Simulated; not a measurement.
# SrHfO₃: anisotropic transport of electrons

SrHfO₃, tetragonal, space group P4/mbm (No. 127); a = 5.720 Å and c = 4.142 Å. The plot compares the c axis with directions perpendicular to it, at 300 K. Bands from the unnamed code (PBEsol, 8 × 8 × 10 k-points) were interpolated to a fine mesh. The curves assume rigid bands and one relaxation time τ for all carriers.

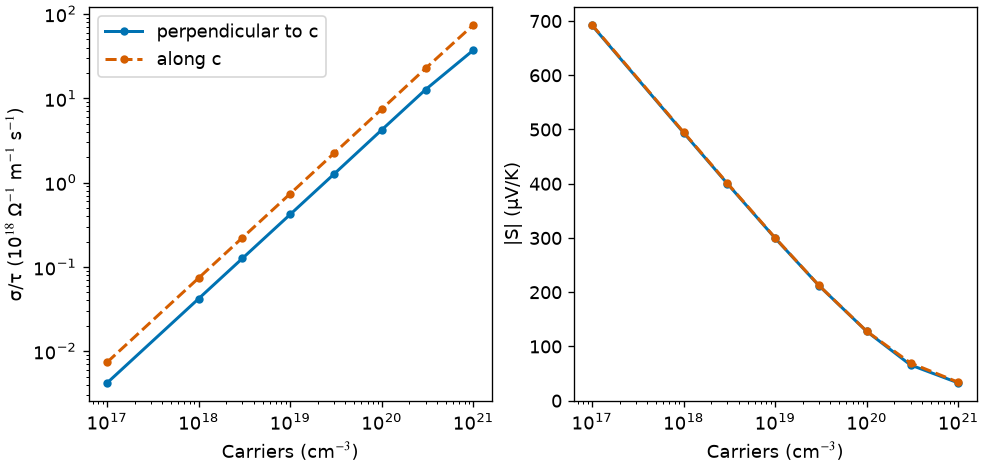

At 10²⁰ electrons per cm³ σ/τ is 1.8 times as large along c as perpendicular to it, and |S| is 128 µV/K in both. That is typical of a band with unequal masses: the masses set the conductivity in each direction, while the Seebeck coefficient depends mainly on where the Fermi level lies. The ratio is that of σ/τ; a relaxation time that depends on direction would change it. The runs have no spin–orbit coupling. Whether SrHfO₃ takes this structure at room conditions isn't tested here.

Unless a measurement is named, the values are calculated.

Wall times in the study that this comes from, which may hold more runs than are used here (unnamed code, PBEsol, SrHfO3, 10 atoms, cutoff 600 eV), all on 4 threads of AMD EPYC 9R45 (Zen 5), shared host:

| run | k-mesh | dense mesh | runs | wall time |
| --- | --- | --- | --- | --- |
| SCF | 4×4×4 | – | 1 | 2.9 s |
| cell relaxation | 4×4×6 | – | 2 | 5.7 to 15 s each |
| SCF, dense-mesh levels and bands, from a saved state | 4×4×6 | 8×8×10 | 1 | 9.5 s |
| SCF and states at listed k-points, from a saved state | 4×4×6 | – | 1 | 12 s |

Each time is that of one step. Some steps read the files of earlier runs, which need not all be listed here.
